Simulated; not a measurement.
# Magnetic order in a calculation of YFe₂

YFe₂ (space group Fd3̄m, No. 227). Collinear spins, LDA. Red arrows stand for moments up, blue ones for moments down; the arrows' direction in space is only a way to draw them. Other atoms are drawn small. Thin lines mark a cell that repeats in the calculation.

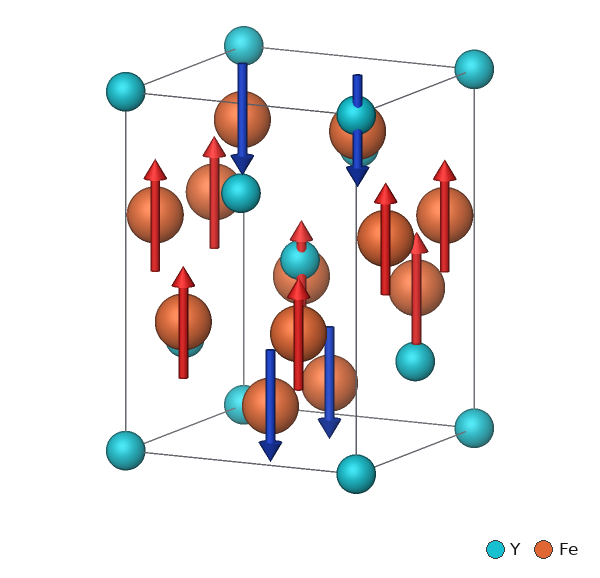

The Fe atoms carry 1.76 μB each, as the program attributes them to the atoms. Counted once each, as many moments point up as down, so the order is antiferromagnetic; the picture shows some atoms more than once. Seen from any one Fe atom, of the 6 Fe at 2.60 Å, 4 are parallel and 2 antiparallel; of the 12 Fe at 4.50 Å, 4 are parallel and 8 antiparallel; of the 12 Fe at 5.20 Å, 4 are parallel and 8 antiparallel. Whether this order is the lowest in energy takes runs of other orders to tell.

Measured cost: 86 s on 4 threads of Arm Neoverse V1, shared host (SCF, LDA, spin-polarised, YFe2, 12 atoms, k-mesh 10×5×10, cutoff 420 eV).
